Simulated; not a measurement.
**TiAl: a line through a two-coordinate scan**

One line of a two-coordinate grid on TiAl (P4/mmm, No. 123; 2 atoms in the cell): lattice constant c is varied, at lattice constant a (and b) = 2.822 Å.

Program: an electronic-structure code. Level of theory: DFT PBE, scalar-relativistic, plane waves, PAW. These are calculated values, not measurements.

20 further runs of the same task are left out: 1 for a known fault of the program, 19 set aside as unsound or not needed.

## Step 1: The structure to begin with

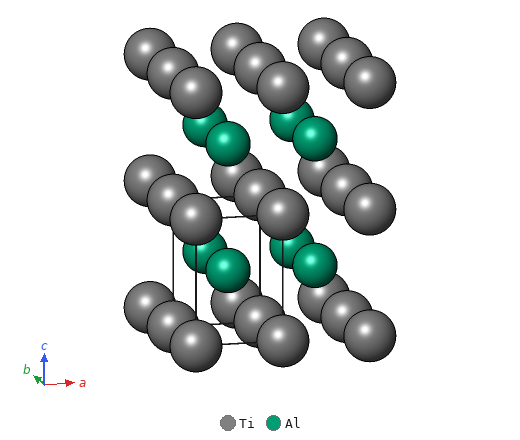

Start, viewed slightly off an axis; titanium grey, aluminium teal. 2×2×2 cells are drawn. Atoms on the faces are drawn again on the opposite ones.

Coordinates:

```
Ti Al
1.0
     2.82179    0.00000    0.00000
     0.00000    2.82179    0.00000
     0.00000    0.00000    4.07666
Ti Al
1 1
Direct
  0.00000 0.00000 0.00000
  0.50000 0.50000 0.50000
```

It is the result of an earlier relaxation at this level (volume 16.23 Å³/atom; gap on the mesh: none (metal)).

## Step 2: Plan of the line

The energy is mapped over the lattice constants a and c of the conventional cell.

First coordinate, lattice constant a (and b): 7 values from 2.681 to 2.963 Å. Second coordinate, lattice constant c: 7 values from 3.587 to 4.566 Å.

Nothing else is relaxed (symmetry fixes all fractional coordinates). Energies count from the relaxed crystal. Points are written as (first, second).

## Step 3: The run at (2.822 Å, 3.587 Å)

File input.yaml:

```yaml
crystal:
  lattice:
    - [2.8217852548, 0.0, 0.0]
    - [0.0, 2.8217852548, 0.0]
    - [0.0, 0.0, 3.5875]
  atoms:
    - { symbol: Ti, position: [0.0, 0.0, 0.0] }
    - { symbol: Al, position: [0.5, 0.5, 0.5] }
basis:
  ecutwfc: 520.0
kpoints:
  mp_grid: { grid: [16, 16, 12] }
hamiltonian:
  xc: pbe
  pseudopotentials: { kind: paw, paw: { folder: soft_1 } }
scf:
  occupations: { method: gaussian, width: 0.15 }
output:
  forces: true
  stress: true
  eigenvalues: true
```

The run is started by

```
$ dft run input.yaml --threads 1 --pin off --max-ram 2048MiB --backend cpu --events-out ev --progress --plain --runs-dir out
```

Output (excerpt; [...] marks lines left out):

```text
Warning: RAYON_NUM_THREADS=1 ignored (pool sized by the plan → 1); use --threads N
[...]
Pseudopotentials: kind: paw
Pseudopotential: Ti, paw, valence charge 12, recommended cutoff 420 eV (normal), <dir>
Pseudopotential: Al, paw, valence charge 3, recommended cutoff 420 eV (normal), <dir>
Functional definition: PBE
[...]
Crystal: 2 atoms, lattice volume = 28.565 Å³
Basis set: ecut = 520 eV, 797 PW (Γ), exchange–correlation on 48×48×54 points (8 copies of the dense FFT grid, shifted against one another)
Bands: 12, of which v1, the nominal top of the filled ones, is band 8 counted from 1 (7 counted from 0)
Symmetry: 16 space group operations
Space group: P4/mmm (ITA 123), of the structure as read, at distance tolerance 3.1e-5 Å
k-points: 315 of 3072
[...]
SCF iter   1: F=—  HF=-3037.934930 eV  |F-HF|=—  |Δ(HF+E_count)|=         —  Δρ=4.34e-2  dr2=4.90e-1  ethr=3.10e-3  ⟨swp⟩=4.9  Hψ=18801  notcnv=0
[...]
SCF iter   7: F=-3037.727339 eV  HF=-3037.727339 eV  |F-HF|=1.03e-10  |Δ(HF+E_count)|=   3.24e-9  Δρ=1.55e-6  dr2=3.18e-10  ethr=2.22e-10  ⟨swp⟩=1.3  Hψ=11397  notcnv=0
[...]
SCF converged after 7 iterations
Free energy (F): -3037.727339 eV
[...]
E sigma→0 (E₀):  -3037.717209 eV
Entropy (-TS):   -0.020260 eV (-10.130 meV/atom)
Fermi energy:    12.759746 eV
[...]
--- Forces (eV/Å), atoms counted from 1 ---
  atom   1  Ti    -0.00000000    -0.00000000     0.00000000
  atom   2  Al     0.00000000     0.00000000     0.00000000
[...]
--- Stress (GPa, compression-positive) ---
       15.481924       0.000000       0.000000
        0.000000      15.481924       0.000000
        0.000000       0.000000      23.589166
  P = ⅓ Tr σ = 18.1843 GPa (181.843 kbar)
--- Band table (eV; the first three rows and the last of 315) ---
  k-point 0: bands = ["-43.6031", "-20.0040", "-19.6157", "-19.6157", "3.1712", "10.8224", "11.5933", "14.0776", "14.9845", "14.9845", "16.0708", "20.5773"]
[...]
```

Run time: 8.4 s. Hardware: 1 thread of Arm Neoverse V1, shared host; peak memory 0.4 GiB.

That is 134 meV/atom from the zero.

## Step 4: Point (2.822 Å, 3.751 Å)

Changes to input.yaml since step 3:

```diff
@@ -4,3 +4,3 @@
     - [0.0, 2.8217852548, 0.0]
-    - [0.0, 0.0, 3.5875]
+    - [0.0, 0.0, 3.7505]
   atoms:
```

The run is started by

```
$ dft run input.yaml --threads 1 --pin off --max-ram 2048MiB --backend cpu --events-out ev --progress --plain --runs-dir out
```

Output (excerpt; [...] marks lines left out):

```text
Warning: RAYON_NUM_THREADS=1 ignored (pool sized by the plan → 1); use --threads N
[...]
[... 4 set-up lines as earlier in the session ...]
[...]
Crystal: 2 atoms, lattice volume = 29.863 Å³
Basis set: ecut = 520 eV, 821 PW (Γ), exchange–correlation on 48×48×60 points (8 copies of the dense FFT grid, shifted against one another)
Bands: 12, of which v1, the nominal top of the filled ones, is band 8 counted from 1 (7 counted from 0)
[... 2 set-up lines as earlier in the session ...]
k-points: 315 of 3072
[...]
SCF iter   1: F=—  HF=-3038.090454 eV  |F-HF|=—  |Δ(HF+E_count)|=         —  Δρ=4.33e-2  dr2=5.20e-1  ethr=3.10e-3  ⟨swp⟩=4.9  Hψ=18782  notcnv=0
[...]
SCF iter   7: F=-3037.881044 eV  HF=-3037.881044 eV  |F-HF|=8.92e-9  |Δ(HF+E_count)|=   2.81e-7  Δρ=7.27e-6  dr2=1.71e-8  ethr=6.67e-10  ⟨swp⟩=5.5  Hψ=16516  notcnv=0
[...]
SCF converged after 7 iterations
Free energy (F): -3037.881044 eV
[...]
E sigma→0 (E₀):  -3037.871350 eV
Entropy (-TS):   -0.019389 eV (-9.694 meV/atom)
Fermi energy:    12.098452 eV
[...]
--- Forces (eV/Å), atoms counted from 1 ---
  atom   1  Ti    -0.00000000     0.00000000     0.00000000
  atom   2  Al     0.00000000    -0.00000000    -0.00000000
[...]
--- Stress (GPa, compression-positive) ---
        9.107559       0.000000       0.000000
        0.000000       9.107559       0.000000
        0.000000       0.000000      14.515331
  P = ⅓ Tr σ = 10.9101 GPa (109.101 kbar)
--- Band table (eV; the first three rows and the last of 315) ---
  k-point 0: bands = ["-44.3454", "-20.7540", "-20.3378", "-20.3378", "2.7028", "10.2059", "11.0722", "12.7421", "14.2894", "14.2894", "15.4253", "19.7846"]
[...]
```

It took 8.1 s on 1 thread of Arm Neoverse V1, shared host; peak memory 0.41 GiB.

Energy on the map's scale: 57 meV/atom.

## Step 5: Changed: xc revpbe, occupations.method tetrahedron, ecutwfc left out, width left out

File input.yaml:

```yaml
crystal:
  lattice:
    - [2.8217852548, 0.0, 0.0]
    - [0.0, 2.8217852548, 0.0]
    - [0.0, 0.0, 3.7505]
  atoms:
    - { symbol: Ti, position: [0.0, 0.0, 0.0] }
    - { symbol: Al, position: [0.5, 0.5, 0.5] }
kpoints:
  mp_grid: { grid: [16, 16, 12] }
hamiltonian:
  xc: revpbe
  pseudopotentials: { kind: paw, paw: { folder: soft_1 } }
scf:
  occupations: { method: tetrahedron }
output:
  forces: true
  eigenvalues: true
  stress: true
```

The run is started by

```
$ dft run input.yaml --threads 1 --pin off --max-ram 2048MiB --backend cpu --events-out ev --progress --plain --runs-dir out
```

Output (excerpt; [...] marks lines left out):

```text
Warning: output.forces, output.stress, relax.cell or npt_langevin: where a Kohn–Sham band that disperses or a degenerate level is filled in part under the method tetrahedron, the forces or the stress that this run publishes need not agree with its energy (scf.occupations.method in the [...]
Warning: RAYON_NUM_THREADS=1 ignored (pool sized by the plan → 1); use --threads N
[...]
[... 3 set-up lines as earlier in the session ...]
Functional definition: revPBE
[...]
Crystal: 2 atoms, lattice volume = 29.863 Å³
Basis set: ecut = 420 eV, 593 PW (Γ), exchange–correlation on 40×40×54 points (8 copies of the dense FFT grid, shifted against one another)
Bands: 12, of which v1, the nominal top of the filled ones, is band 8 counted from 1 (7 counted from 0)
[... 2 set-up lines as earlier in the session ...]
k-points: 315 of 3072
[...]
SCF iter   7: F=-3043.059588 eV  HF=-3043.059588 eV  |F-HF|=6.72e-9  |Δ(HF+E_count)|=   3.20e-7  Δρ=7.22e-6  dr2=9.34e-9  ethr=6.67e-10  ⟨swp⟩=3.3  Hψ=14772  notcnv=0
[...]
SCF converged after 7 iterations
Stability not checked: this state was not tested for a lower state beside it, because cold or Methfessel-Paxton smearing, or corrected tetrahedra, fill the levels in a way that the test cannot read (fill_not_monotonic; see scf.lower_state_search)
Free energy (F): -3043.059588 eV
[...]
E sigma→0 (E₀):  -3043.059588 eV
Entropy (-TS):   -0.000002 eV (-0.001 meV/atom)
Fermi energy:    12.188211 eV
[...]
--- Forces (eV/Å), atoms counted from 1 ---
  atom   1  Ti    -0.00000000     0.00000000     0.00000000
  atom   2  Al     0.00000000    -0.00000000    -0.00000000
[...]
--- Stress (GPa, compression-positive) ---
       11.296767       0.000000       0.000000
        0.000000      11.296767       0.000000
        0.000000       0.000000      16.882183
  P = ⅓ Tr σ = 13.1586 GPa (131.586 kbar)
--- Band table (eV; the first three rows and the last of 315) ---
  k-point 0: bands = ["-44.3608", "-20.7228", "-20.3037", "-20.3037", "2.7788", "10.2876", "11.1533", "12.8162", "14.3801", "14.3801", "15.5271", "19.8732"]
[...]
```

It took 6.3 s on 1 thread of Arm Neoverse V1, shared host; peak memory 0.37 GiB.

```csv
run,ending,energy change,pressure (GPa),gap (eV),force (eV/Å),cycles,time
step 4,converged,-,10.9,0.00,0.00,7,8.1 s
variant,converged,not comparable,13.2,0.00,0.00,7,6.3 s
```

Total energies don't compare across a change of functional; the pressure goes from 10.9 to 13.2 GPa. The smearing and cutoff changed too.

## Step 6: Grid point (2.822 Å, 3.914 Å)

Changes to input.yaml since step 4:

```diff
@@ -4,3 +4,3 @@
     - [0.0, 2.8217852548, 0.0]
-    - [0.0, 0.0, 3.7505]
+    - [0.0, 0.0, 3.9136]
   atoms:
```

The run is started by

```
$ dft run input.yaml --threads 1 --pin off --max-ram 2048MiB --backend cpu --events-out ev --progress --plain --runs-dir out
```

Output (excerpt; [...] marks lines left out):

```text
Warning: RAYON_NUM_THREADS=1 ignored (pool sized by the plan → 1); use --threads N
[...]
[... 4 set-up lines as earlier in the session ...]
[...]
Crystal: 2 atoms, lattice volume = 31.162 Å³
Basis set: ecut = 520 eV, 847 PW (Γ), exchange–correlation on 48×48×60 points (8 copies of the dense FFT grid, shifted against one another)
Bands: 12, of which v1, the nominal top of the filled ones, is band 8 counted from 1 (7 counted from 0)
[... 2 set-up lines as earlier in the session ...]
k-points: 315 of 3072
[...]
SCF iter   1: F=—  HF=-3038.179038 eV  |F-HF|=—  |Δ(HF+E_count)|=         —  Δρ=4.32e-2  dr2=5.51e-1  ethr=3.10e-3  ⟨swp⟩=4.9  Hψ=18742  notcnv=0
[...]
SCF iter   7: F=-3037.967077 eV  HF=-3037.967077 eV  |F-HF|=6.67e-9  |Δ(HF+E_count)|=   2.32e-7  Δρ=6.83e-6  dr2=1.44e-8  ethr=6.67e-10  ⟨swp⟩=5.4  Hψ=16468  notcnv=0
[...]
SCF converged after 7 iterations
Free energy (F): -3037.967077 eV
[...]
E sigma→0 (E₀):  -3037.957127 eV
Entropy (-TS):   -0.019900 eV (-9.950 meV/atom)
Fermi energy:    11.481675 eV
[...]
--- Forces (eV/Å), atoms counted from 1 ---
  atom   1  Ti    -0.00000000     0.00000000     0.00000000
  atom   2  Al     0.00000000     0.00000000     0.00000000
[...]
--- Stress (GPa, compression-positive) ---
        4.002978       0.000000       0.000000
        0.000000       4.002978       0.000000
        0.000000       0.000000       6.912835
  P = ⅓ Tr σ = 4.9729 GPa (49.729 kbar)
--- Band table (eV; the first three rows and the last of 315) ---
  k-point 0: bands = ["-45.0417", "-21.4494", "-21.0184", "-21.0184", "2.2787", "9.6146", "10.5619", "11.5683", "13.6550", "13.6550", "14.8062", "18.3775"]
[...]
```

It took 8.6 s on 1 thread of Arm Neoverse V1, shared host; peak memory 0.41 GiB.

That is 14 meV/atom from the zero.

## Step 7: Grid point (2.822 Å, 4.240 Å)

Changes to input.yaml since step 6:

```diff
@@ -4,3 +4,3 @@
     - [0.0, 2.8217852548, 0.0]
-    - [0.0, 0.0, 3.9136]
+    - [0.0, 0.0, 4.2397]
   atoms:
```

The run is started by

```
$ dft run input.yaml --threads 1 --pin off --max-ram 2048MiB --backend cpu --events-out ev --progress --plain --runs-dir out
```

Output (excerpt; [...] marks lines left out):

```text
[...]
SCF converged after 7 iterations
Free energy (F): -3037.967043 eV
[...]
E sigma→0 (E₀):  -3037.955982 eV
Entropy (-TS):   -0.022122 eV (-11.061 meV/atom)
Fermi energy:    10.424848 eV
[...]
--- Forces (eV/Å), atoms counted from 1 ---
  atom   1  Ti    -0.00000000     0.00000000     0.00000000
  atom   2  Al     0.00000000     0.00000000     0.00000000
[...]
--- Stress (GPa, compression-positive) ---
       -2.836894       0.000000       0.000000
        0.000000      -2.836894       0.000000
        0.000000       0.000000      -6.552967
  P = ⅓ Tr σ = -4.0756 GPa (-40.756 kbar)
--- Band table (eV; the first three rows and the last of 315) ---
  k-point 0: bands = ["-46.2469", "-22.6430", "-22.2046", "-22.2046", "1.5334", "8.5149", "9.6168", "9.6180", "12.5768", "12.5768", "13.7022", "15.8353"]
[...]
```

It took 8.7 s on 1 thread of Arm Neoverse V1, shared host; peak memory 0.42 GiB.

That is 14 meV/atom from the zero.

## Step 8: The run at (2.822 Å, 4.403 Å)

Changes to input.yaml since step 7:

```diff
@@ -4,3 +4,3 @@
     - [0.0, 2.8217852548, 0.0]
-    - [0.0, 0.0, 4.2397]
+    - [0.0, 0.0, 4.4028]
   atoms:
```

The run is started by

```
$ dft run input.yaml --threads 1 --pin off --max-ram 2048MiB --backend cpu --events-out ev --progress --plain --runs-dir out
```

Output (excerpt; [...] marks lines left out):

```text
[...]
SCF converged after 7 iterations
Free energy (F): -3037.891873 eV
[...]
E sigma→0 (E₀):  -3037.880025 eV
Entropy (-TS):   -0.023696 eV (-11.848 meV/atom)
Fermi energy:    9.973115 eV
[...]
--- Forces (eV/Å), atoms counted from 1 ---
  atom   1  Ti     0.00000000     0.00000000     0.00000000
  atom   2  Al     0.00000000     0.00000000     0.00000000
[...]
--- Stress (GPa, compression-positive) ---
       -5.140445       0.000000       0.000000
        0.000000      -5.140445       0.000000
        0.000000       0.000000     -11.795793
  P = ⅓ Tr σ = -7.3589 GPa (-73.589 kbar)
--- Band table (eV; the first three rows and the last of 315) ---
  k-point 0: bands = ["-46.7671", "-23.1556", "-22.7197", "-22.7197", "1.2011", "8.0002", "8.8039", "9.1861", "12.1152", "12.1152", "13.2132", "14.7092"]
[...]
```

Run time: 9.7 s. Hardware: 1 thread of Arm Neoverse V1, shared host; peak memory 0.43 GiB.

That is 51 meV/atom from the zero.

## Step 9: Grid point (2.822 Å, 4.566 Å)

Changes to input.yaml since step 8:

```diff
@@ -4,3 +4,3 @@
     - [0.0, 2.8217852548, 0.0]
-    - [0.0, 0.0, 4.4028]
+    - [0.0, 0.0, 4.5659]
   atoms:
@@ -21 +21,5 @@
   eigenvalues: true
+  write_density: true
+  write_potential: true
+  elf: true
+  volumetric_format: npy
```

The run is started by

```
$ dft run input.yaml --threads 1 --pin off --max-ram 2048MiB --backend cpu --events-out ev --progress --plain --runs-dir out
```

Output (excerpt; [...] marks lines left out):

```text
Warning: RAYON_NUM_THREADS=1 ignored (pool sized by the plan → 1); use --threads N
[...]
[... 4 set-up lines as earlier in the session ...]
[...]
Crystal: 2 atoms, lattice volume = 36.356 Å³
Basis set: ecut = 520 eV, 977 PW (Γ), exchange–correlation on 48×48×72 points (8 copies of the dense FFT grid, shifted against one another)
Bands: 12, of which v1, the nominal top of the filled ones, is band 8 counted from 1 (7 counted from 0)
[... 1 set-up line as earlier in the session ...]
Space group: P4/mmm (ITA 123), of the structure as read, at distance tolerance 3.3e-5 Å
k-points: 315 of 3072
[...]
SCF iter   1: F=—  HF=-3037.992353 eV  |F-HF|=—  |Δ(HF+E_count)|=         —  Δρ=3.91e-2  dr2=6.34e-1  ethr=3.10e-3  ⟨swp⟩=4.6  Hψ=18727  notcnv=0
[...]
SCF iter   7: F=-3037.779083 eV  HF=-3037.779083 eV  |F-HF|=6.25e-10  |Δ(HF+E_count)|=   9.28e-8  Δρ=3.94e-6  dr2=2.73e-9  ethr=6.67e-10  ⟨swp⟩=7.6  Hψ=21521  notcnv=0
[...]
SCF converged after 7 iterations
Free energy (F): -3037.779083 eV
[...]
E sigma→0 (E₀):  -3037.766866 eV
Entropy (-TS):   -0.024433 eV (-12.217 meV/atom)
Fermi energy:    9.553679 eV
[...]
--- Forces (eV/Å), atoms counted from 1 ---
  atom   1  Ti    -0.00000000     0.00000000     0.00000000
  atom   2  Al     0.00000000     0.00000000     0.00000000
[...]
--- Stress (GPa, compression-positive) ---
       -6.968916       0.000000       0.000000
        0.000000      -6.968916       0.000000
        0.000000       0.000000     -15.862140
  P = ⅓ Tr σ = -9.9333 GPa (-99.333 kbar)
--- Band table (eV; the first three rows and the last of 315) ---
  k-point 0: bands = ["-47.2474", "-23.6268", "-23.1977", "-23.1977", "0.8921", "7.5022", "8.0812", "8.7739", "11.6901", "11.6901", "12.7543", "13.6758"]
[...]
```

Wall time 13 s (1 thread of Arm Neoverse V1, shared host); peak memory 0.43 GiB.

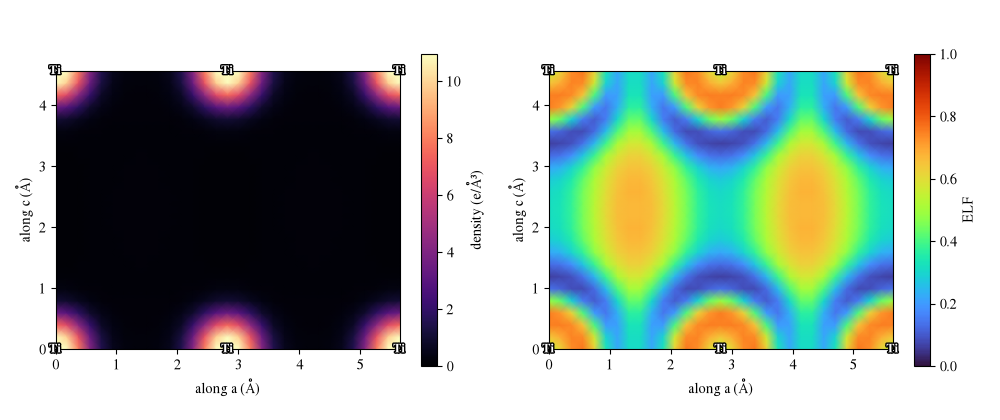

Density (left) and ELF (right) in a lattice plane of the grid's cell (edges 2.82 and 4.57 Å, at 0.000 of the third edge), which holds Ti. Only atoms in the plane are labelled; the density scale stops at 10.95 e/Å³. Both are smooth fields of the valence electrons: close to the nuclei they are not physical.

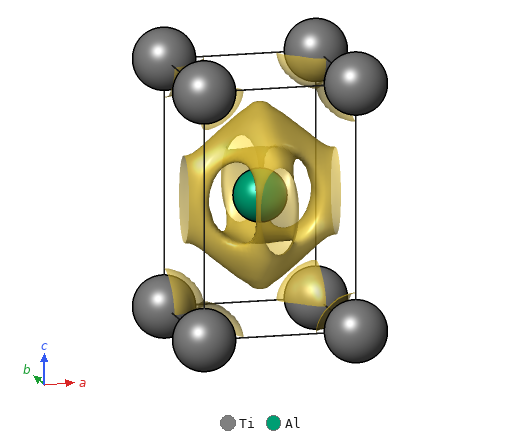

Surface of ELF = 0.64, drawn in one cell.

Outside the cores ELF peaks at 0.76 beside Al, off the lines to its neighbours, 1.3 Å from Al; 0.70 on the Al–Al line, 1.2 Å from Al.

That is 108 meV/atom from the zero.

## Step 10: What came out

```
lattice constant c (Å)  step  energy (meV/atom)  slope (meV/atom per Å)  pressure (GPa)
                 3.587     3                134                    −586            18.2
                 3.751     4                 57                    −361            10.9
                 3.914     6                 14                    −172             5.0
                 4.077     –                  0                       3             0.0
                 4.240     7                 14                     163            −4.1
                 4.403     8                 51                     293            −7.4
                 4.566     9                108                     394            −9.9
```

Energies count from the relaxed crystal. Rows without a step come from runs not printed here or follow by symmetry. Slopes come from the forces (and the stress, where the cell changes), not from differences of energies.

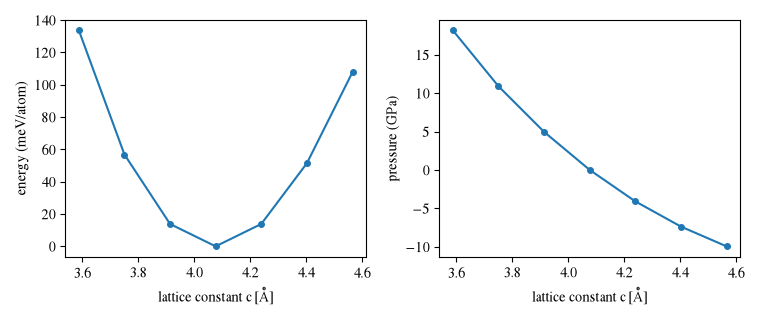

Energy and pressure along the line.

```csv
run,outcome
"step 5, run with xc revpbe, occupations.method tetrahedron, ecutwfc left out, width left out (against step 4)",converged; the pressure goes from 10.9 to 13.2 GPa
```

What this shows: The lowest point of the line is at 4.077 Å, 0 meV/atom from the zero. Energies and slopes round the minimum, fitted together, put the minimum at 4.0742 Å, with a curvature of about 1100 meV/atom per Å². The highest point computed, at 3.587 Å, lies 134 meV/atom above the lowest. This is one cut through a surface in two coordinates; it holds the lowest point sampled, which need not be a minimum.
